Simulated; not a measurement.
Run report: C3H9Ga, molecular dynamics

The run: molecular dynamics of C3H9Ga. Method and program: RKS revPBE/def2-SVP.

The geometry comes from this level: r2SCAN-D4/def2-SVP. Figures and captions count atoms from 1; the log counts them from 0 in places.

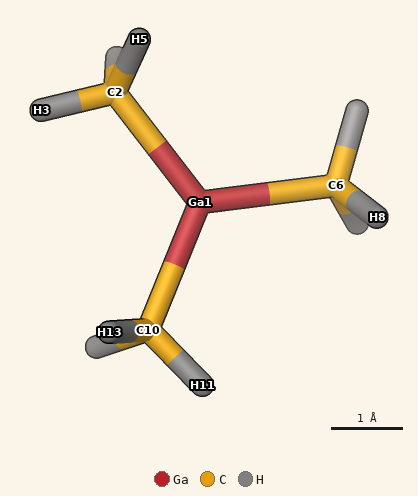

The input geometry (stick view, seen at a tilt; atoms are numbered from 1 in the order of the input). Sticks mark near contacts. Bond lengths as drawn: C–Ga 1.97 Å and C–H 1.10 Å.

**Input file**
```yaml
crystal:
  periodic: [false, false, false]
  atoms:
    - {symbol: Ga, position_ang: [-0.000272, 0.000534, -0.008898]}
    - {symbol: C, position_ang: [1.971665, -0.023314, -0.015360]}
    - {symbol: H, position_ang: [2.399266, -1.036394, -0.062429]}
    - {symbol: H, position_ang: [2.356395, 0.469663, 0.894391]}
    - {symbol: H, position_ang: [2.360203, 0.558221, -0.868837]}
    - {symbol: C, position_ang: [-0.966984, 1.719523, -0.005724]}
    - {symbol: H, position_ang: [-1.567584, 1.810931, 0.916085]}
    - {symbol: H, position_ang: [-1.682278, 1.760844, -0.844889]}
    - {symbol: H, position_ang: [-0.304591, 2.596053, -0.070584]}
    - {symbol: C, position_ang: [-1.004913, -1.696286, 0.011087]}
    - {symbol: H, position_ang: [-2.096642, -1.560588, -0.019500]}
    - {symbol: H, position_ang: [-0.755119, -2.271961, 0.919286]}
    - {symbol: H, position_ang: [-0.709156, -2.327218, -0.844629]}
basis:
  gaussian: {orbitals: def2-SVP}
hamiltonian: {xc: {name: revPBE}}
md: {timestep: 2 fs, n_steps: 15, ensemble: nvt_langevin, temperature: 1000, initial_velocities: maxwell_boltzmann, friction: 0.01, seed: 229}
scf: {omitted_lower_state_checks: [starts]}
```

Run on 4 threads of Arm Neoverse V2, 23 GiB of memory available, shared host.

Launch command:
```bash
dft run in.yaml --threads 4 --pin off --events-out ev --progress --plain --max-ram 3916MiB
```

**Log**
```
Functional definition: revPBE
  name "revPBE"
  cite "Zhang & Yang, Phys. Rev. Lett. 80, 890 (1998) doi:10.1103/PhysRevLett.80.890"
  cite "Perdew, Burke & Ernzerhof, Phys. Rev. Lett. 77, 3865 (1996) doi:10.1103/PhysRevLett.77.3865"
  parameter kappa = 1.245
  parameter beta = 0.06672455060314922
  exchange = pbe_x(kappa = kappa, mu = beta*pi^2/3)
  correlation = pbe_c(beta = beta)
these checks for a lower state are left out or cut short: starts
1351 factors; their error is unknown
mean field evaluation 1: about -55602.0196 eV, gradient 9.3e1 eV
mean field evaluation 2: about -55577.5243 eV, gradient 1.3e2 eV
mean field evaluation 4: about -55622.1654 eV, gradient 7.1e0 eV
mean field evaluation 8: about -55622.2415 eV, gradient 1.9e-2 eV
mean field evaluation 16: about -55622.1911 eV, gradient 5.9e-5 eV
mean field -55622.19105800 eV, -2044.0778193064 hartree, gradient 5.9e-5 eV, S^2 0.000000; 0 other end points of the search recorded, 0 dependent functions left out
the calculation of the forces begins
reference -55622.19110580 eV, -2044.0778210628 hartree; 29, 29 occupied and 90, 90 virtual orbitals, 1351 factors
md step     0: t =     0.00 fs  T =   923.1 K  F+E_penalty+E_count = -55622.19105800 eV  E_kin = 1.551120 eV  (24 SCF iters)
these checks for a lower state are left out or cut short: starts, cluster_reference, orbital_swaps, neighbouring_geometries, increment
1351 factors; their error is unknown
mean field -55621.58520497 eV, -2044.0555546182 hartree, gradient 1.1e-5 eV, S^2 0.000000; 0 other end points of the search recorded, 0 dependent functions left out
[... from here on the field's lines of each further geometry are left out, up to the last ...]
md step     1: t =     2.00 fs  T =   728.2 K  F+E_penalty+E_count = -55621.58520497 eV  E_kin = 1.223582 eV  (28 SCF iters)
md step     2: t =     4.00 fs  T =   556.5 K  F+E_penalty+E_count = -55621.35966222 eV  E_kin = 0.935153 eV  (27 SCF iters)
md step     3: t =     6.00 fs  T =   429.3 K  F+E_penalty+E_count = -55621.09783243 eV  E_kin = 0.721410 eV  (27 SCF iters)
md step     4: t =     8.00 fs  T =   352.9 K  F+E_penalty+E_count = -55620.92409284 eV  E_kin = 0.593049 eV  (28 SCF iters)
md step     5: t =    10.00 fs  T =   560.5 K  F+E_penalty+E_count = -55621.44078236 eV  E_kin = 0.941802 eV  (27 SCF iters)
md step     6: t =    12.00 fs  T =   671.1 K  F+E_penalty+E_count = -55621.59427178 eV  E_kin = 1.127644 eV  (28 SCF iters)
md step     7: t =    14.00 fs  T =   613.0 K  F+E_penalty+E_count = -55621.60811524 eV  E_kin = 1.030094 eV  (27 SCF iters)
md step     8: t =    16.00 fs  T =   668.6 K  F+E_penalty+E_count = -55621.64642712 eV  E_kin = 1.123546 eV  (28 SCF iters)
md step     9: t =    18.00 fs  T =   521.1 K  F+E_penalty+E_count = -55621.12695451 eV  E_kin = 0.875726 eV  (28 SCF iters)
md step    10: t =    20.00 fs  T =   557.7 K  F+E_penalty+E_count = -55621.06585834 eV  E_kin = 0.937114 eV  (28 SCF iters)
md step    11: t =    22.00 fs  T =   638.3 K  F+E_penalty+E_count = -55621.30727321 eV  E_kin = 1.072580 eV  (28 SCF iters)
md step    12: t =    24.00 fs  T =   627.1 K  F+E_penalty+E_count = -55621.17424236 eV  E_kin = 1.053781 eV  (27 SCF iters)
md step    13: t =    26.00 fs  T =   902.8 K  F+E_penalty+E_count = -55621.72053780 eV  E_kin = 1.517111 eV  (27 SCF iters)
md step    14: t =    28.00 fs  T =   763.5 K  F+E_penalty+E_count = -55621.42310382 eV  E_kin = 1.282970 eV  (28 SCF iters)
the calculation of the forces begins
reference -55621.03569510 eV, -2044.0353605027 hartree; 29, 29 occupied and 90, 90 virtual orbitals, 1351 factors
these checks for a lower state are left out or cut short: starts
1351 factors; their error is unknown
mean field -55621.03564635 eV, -2044.0353587114 hartree, gradient 1.1e-5 eV, S^2 0.000000; 0 other end points of the search recorded, 0 dependent functions left out
the calculation of the forces begins
reference -55621.03569510 eV, -2044.0353605027 hartree; 29, 29 occupied and 90, 90 virtual orbitals, 1351 factors
md step    15: t =    30.00 fs  T =   591.5 K  F+E_penalty+E_count = -55621.03564635 eV  E_kin = 0.993972 eV  (12 SCF iters)
```

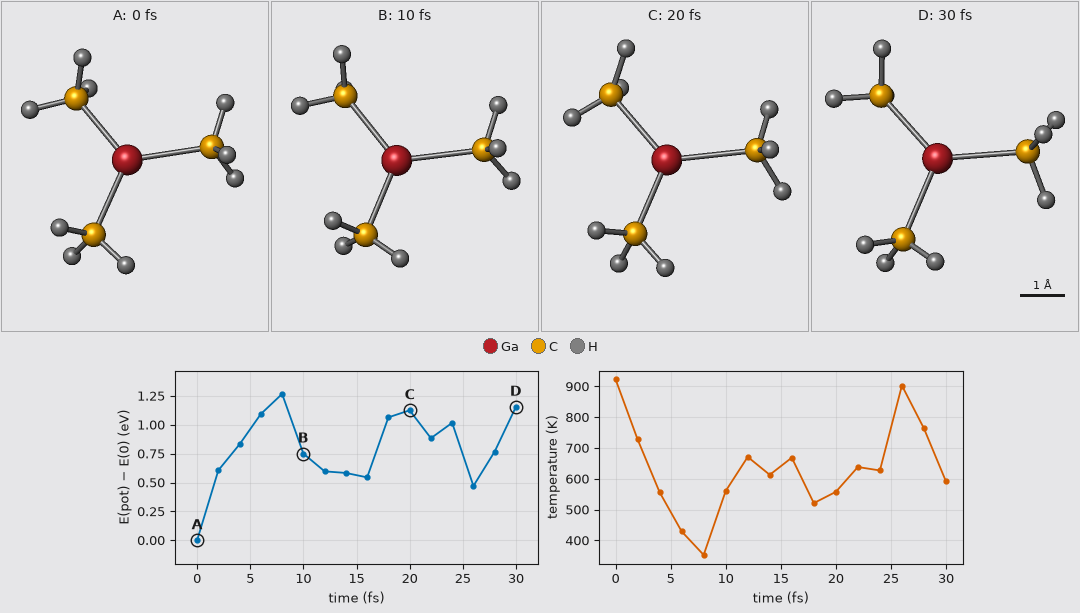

Frames of the molecular dynamics (ball-and-stick, seen at a tilt) above the curves, on which the letters mark them. The trajectory kept here has 16 frames over 30 fs. The temperature starts at 923 K, ranges from 353 to 923 K and averages 659 K over the second half. The potential energy ends 1.155 eV above its first value. After an unweighted best fit of the last frame on the first, the root-mean-square displacement is 0.37 Å, and H9 has moved furthest (0.65 Å).

```
Total energy: -55621.03569510 eV, -2044.0353605027 hartree
Atom 0 at     0.072632     0.053436    -0.000043 Å, force     0.267777    -0.418233    -0.451021 eV/Å
Atom 1 at     2.132191    -0.055384     0.272618 Å, force     1.008797     0.864695    -0.953984 eV/Å
Atom 2 at     2.695932    -0.974126     0.053798 Å, force    -0.703279    -1.116333     0.020232 eV/Å
Atom 3 at     2.341796     0.093799     1.371051 Å, force     0.118993     0.566446    -0.581396 eV/Å
Atom 4 at     2.825254     0.577247    -0.458834 Å, force    -1.468258     0.015812     1.614164 eV/Å
Atom 5 at    -1.090985     1.788907    -0.019818 Å, force    -1.138281     1.406205     0.865915 eV/Å
Atom 6 at    -2.150414     1.462850     0.475122 Å, force     1.962328     0.773585    -1.261144 eV/Å
Atom 7 at    -1.248544     2.244033    -1.085885 Å, force    -0.045862    -1.057264     1.232097 eV/Å
Atom 8 at    -0.760425     2.786856     0.566999 Å, force    -0.268811    -2.140168    -0.758095 eV/Å
Atom 9 at    -1.011040    -1.734228    -0.208165 Å, force     1.812842    -1.090658    -1.019663 eV/Å
Atom 10 at    -1.982526    -1.495307    -0.588865 Å, force    -1.660148     0.446973     0.401487 eV/Å
Atom 11 at    -0.970094    -2.331059     0.736470 Å, force    -0.492078     0.403123    -0.027442 eV/Å
Atom 12 at    -0.761578    -2.557371    -1.007075 Å, force     0.605980     1.345816     0.918850 eV/Å
Dipole moment:    -0.013077     0.022966     0.012747 e Å
Checks for a lower state left out: starts
```

**Trajectory as extended XYZ (Å, eV, eV/Å), 8 of the 16 frames kept, from step=0 to step=15**
```
13
Properties=species:S:1:pos:R:3:forces:R:3 step=0 time_fs=0.0 energy=-55622.19106 temperature=923.1
Ga   -0.0003    0.0005   -0.0089    0.0005  -0.0024  -0.0068
C     1.9717   -0.0233   -0.0154    0.1336  -0.0164  -0.0018
H     2.3993   -1.0364   -0.0624    0.1057  -0.2350  -0.0113
H     2.3564    0.4697    0.8944    0.1013   0.1159   0.2146
H     2.3602    0.5582   -0.8688    0.1016   0.1354  -0.2019
C    -0.9670    1.7195   -0.0057   -0.0498   0.1237  -0.0012
H    -1.5676    1.8109    0.9161   -0.1449   0.0298   0.2173
H    -1.6823    1.7608   -0.8449   -0.1702   0.0178  -0.1987
H    -0.3046    2.5961   -0.0706    0.1497   0.2123  -0.0156
C    -1.0049   -1.6963    0.0111   -0.0839  -0.1069   0.0009
H    -2.0966   -1.5606   -0.0195   -0.2600   0.0225  -0.0073
H    -0.7551   -2.2720    0.9193    0.0531  -0.1425   0.2140
H    -0.7092   -2.3272   -0.8446    0.0633  -0.1542  -0.2021
13
Properties=species:S:1:pos:R:3:forces:R:3 step=2 time_fs=4.0 energy=-55621.35966 temperature=556.5
Ga   -0.0017   -0.0068   -0.0101    0.3242   0.6728  -0.0777
C     1.9805    0.0061    0.0330    2.3197  -3.0255  -0.6418
H     2.5695   -1.0515   -0.0794   -1.7836   1.2115   0.1845
H     2.4718    0.2462    0.9947   -0.1082   0.9627   0.0455
H     2.5095    0.4343   -0.8539   -0.3094   0.8889   0.4354
C    -0.9988    1.7133   -0.0086    0.5275   0.0188  -0.0889
H    -1.5922    1.8615    0.8934   -0.8192  -0.2792   0.3976
H    -1.5959    1.8190   -0.9215   -0.6229  -0.1312  -0.2074
H    -0.3735    2.5991    0.0022    0.8899   0.6021  -0.1299
C    -1.0072   -1.6786   -0.0117   -0.7827   0.7119   0.1763
H    -2.1193   -1.4058   -0.2224    1.3108  -0.8704   1.1962
H    -0.5668   -2.1670    0.9243   -1.3468  -0.0044  -0.7077
H    -0.6788   -2.2202   -0.8904    0.4006  -0.7581  -0.5821
13
Properties=species:S:1:pos:R:3:forces:R:3 step=4 time_fs=8.0 energy=-55620.92409 temperature=352.9
Ga    0.0024   -0.0109   -0.0097    0.6417   1.3560  -0.0303
C     2.0212    0.0086    0.0814    1.4693  -0.3104   0.0404
H     2.5075   -0.9539   -0.0890   -0.5265  -1.6014   0.0679
H     2.5377    0.1872    1.0997   -0.6970   0.7990  -1.1474
H     2.5951    0.4161   -0.8206   -0.6740   1.0300   1.0131
C    -1.0407    1.7110   -0.0154    0.6045   2.7700  -0.1445
H    -1.7211    1.8896    0.9023    0.3355  -0.5327  -1.2428
H    -1.5919    1.8682   -1.0348    0.3368  -0.3378   1.5426
H    -0.3379    2.6907    0.0504   -1.0431  -1.8932  -0.2129
C    -1.0205   -1.6610   -0.0318    2.8738  -0.4820  -2.9408
H    -2.0124   -1.3920   -0.2769   -1.9869  -0.1568   0.6837
H    -0.5525   -2.0889    0.8484   -0.8262  -1.0189   0.7397
H    -0.6033   -2.1827   -1.0045   -0.5080   0.3781   1.6313
13
Properties=species:S:1:pos:R:3:forces:R:3 step=6 time_fs=12.0 energy=-55621.59427 temperature=671.1
Ga    0.0092   -0.0117   -0.0051    0.6616   2.0233   0.3034
C     2.0710    0.0070    0.1347   -0.8714  -1.9230  -2.3193
H     2.3757   -1.0635   -0.0884   -0.2244   0.3630   0.3745
H     2.4805    0.2236    1.0899    0.6062   0.7161   1.4605
H     2.6022    0.5136   -0.7036   -0.2178   0.5608   0.3627
C    -1.0672    1.7414   -0.0253    1.6647  -1.4578   1.2398
H    -1.7703    1.8345    0.7878   -0.9554  -0.2245   0.6007
H    -1.5113    1.8719   -0.9646   -1.3056   0.2092  -2.0111
H    -0.3882    2.5517    0.1126    1.0857   1.2384   0.1043
C    -0.9947   -1.6498   -0.0873   -1.5024   0.9934   0.8085
H    -2.1062   -1.4091   -0.2311    1.1593  -0.6668   0.3670
H    -0.6871   -2.1599    0.8388   -0.4916  -0.5008   0.1665
H    -0.5581   -2.1330   -0.9214    0.3911  -1.3312  -1.4576
13
Properties=species:S:1:pos:R:3:forces:R:3 step=9 time_fs=18.0 energy=-55621.12695 temperature=521.1
Ga    0.0264   -0.0036    0.0002    0.5597   2.0320   0.3391
C     2.1251   -0.0395    0.1745   -0.9803   2.1525   0.6360
H     2.2074   -1.1293    0.0075    1.1589   0.2067  -0.1800
H     2.4442    0.3359    1.2212   -0.4977  -0.9582  -0.9317
H     2.6151    0.7855   -0.4883   -0.5365  -1.7814   0.2819
C    -1.0773    1.7716   -0.0329   -0.3643   0.3668   0.3498
H    -2.0089    1.7258    0.6997    1.6435   0.0814  -1.0032
H    -1.5739    1.9190   -1.0990    1.1435   0.1259   1.6482
H    -0.3077    2.6063    0.3255   -1.7339  -1.0564  -0.9566
C    -0.9756   -1.6333   -0.1490    1.0629  -2.7856   0.0224
H    -2.0484   -1.5437   -0.1405   -1.1999   0.4459  -1.1345
H    -0.9699   -2.2683    0.7868    0.8942   0.1922  -0.1772
H    -0.5090   -2.3283   -0.9792   -1.1502   0.9782   1.1058
13
Properties=species:S:1:pos:R:3:forces:R:3 step=11 time_fs=22.0 energy=-55621.30727 temperature=638.3
Ga    0.0433    0.0135    0.0011    0.3640   1.3376   0.1846
C     2.1487   -0.0555    0.2074   -2.2190   0.8850  -1.3009
H     2.2881   -1.1348    0.1005    0.9971  -0.1190  -0.6657
H     2.3888    0.2296    1.1916    0.2315   0.2719   2.3481
H     2.6405    0.7903   -0.3534   -0.0287  -1.2289  -0.5369
C    -1.0907    1.7903   -0.0347    1.3047  -1.2011   0.7606
H    -2.0035    1.6839    0.5422   -0.5673  -0.2744   0.8550
H    -1.4930    1.9505   -1.0257    0.2158   0.5190  -1.0969
H    -0.4755    2.6011    0.4065   -0.2049   0.2220  -0.4586
C    -0.9628   -1.6567   -0.1795   -2.0896  -0.4842   0.9952
H    -2.0935   -1.5956   -0.2115    0.4396   0.7796  -1.0402
H    -1.0960   -2.2890    0.7118    1.1512  -0.1972   0.9841
H    -0.6484   -2.3865   -0.9077    0.4057  -0.5104  -1.0285
13
Properties=species:S:1:pos:R:3:forces:R:3 step=13 time_fs=26.0 energy=-55621.72054 temperature=902.8
Ga    0.0584    0.0320    0.0016    0.4005   0.4953  -0.2273
C     2.1553   -0.0483    0.2304   -1.7819  -2.2514   2.3132
H     2.4792   -1.1386    0.1020   -0.1501   1.0897  -0.3106
H     2.3717    0.1382    1.3411   -0.2328   0.0948  -0.8996
H     2.7036    0.6544   -0.3366    0.9965   1.0917  -1.1378
C    -1.0893    1.7938   -0.0267   -0.2912  -1.1909   0.1615
H    -2.0680    1.5729    0.4728    0.2838  -0.0359   0.0048
H    -1.3833    2.1073   -1.0437    0.1673  -0.1185  -0.3833
H    -0.6654    2.6732    0.4598    0.4558   0.3540   0.3279
C    -0.9758   -1.6926   -0.1996   -1.6144  -1.2426  -0.0361
H    -2.0905   -1.5717   -0.3878    0.6208   0.5816  -0.0859
H    -1.0770   -2.3264    0.7220    0.5690   0.4076   0.2371
H    -0.7475   -2.5090   -0.9454    0.5768   0.7247   0.0361
13
Properties=species:S:1:pos:R:3:forces:R:3 step=15 time_fs=30.0 energy=-55621.03565 temperature=591.5
Ga    0.0726    0.0534    0.0000    0.2678  -0.4182  -0.4510
C     2.1322   -0.0554    0.2726    1.0088   0.8647  -0.9540
H     2.6959   -0.9741    0.0538   -0.7033  -1.1163   0.0202
H     2.3418    0.0938    1.3711    0.1190   0.5664  -0.5814
H     2.8253    0.5772   -0.4588   -1.4683   0.0158   1.6142
C    -1.0910    1.7889   -0.0198   -1.1383   1.4062   0.8659
H    -2.1504    1.4628    0.4751    1.9623   0.7736  -1.2611
H    -1.2485    2.2440   -1.0859   -0.0459  -1.0573   1.2321
H    -0.7604    2.7869    0.5670   -0.2688  -2.1402  -0.7581
C    -1.0110   -1.7342   -0.2082    1.8128  -1.0907  -1.0197
H    -1.9825   -1.4953   -0.5889   -1.6601   0.4470   0.4015
H    -0.9701   -2.3311    0.7365   -0.4921   0.4031  -0.0274
H    -0.7616   -2.5574   -1.0071    0.6060   1.3458   0.9188
```

**Results in brief**

| quantity | value |
| --- | --- |
| outcome | finished |
| mean temperature over the second half | 659 K |
| trajectory | 15 steps, 30 fs |
| ensemble | nvt_langevin |
| temperature in the input | 1000 K |
| time step | 2 fs |
| potential energy (last step) | −55621.0357 eV |
| SCF solution under orbital rotations (last step) | stable |
| largest force (length of the vector) (last step) | 2.458 eV/Å |
| dipole moment (last step) | 0.14 D |
| wall time | 17 s (CPU time 64 s) |
| peak memory | 0.41 GiB |

**Remarks**

So short a trajectory is not equilibrated. The logged temperature at the start can lie below the typed one, since it is counted over all degrees of freedom. The mean temperature stays far from the 1000 K of the thermostat over the second half: the run isn't equilibrated.
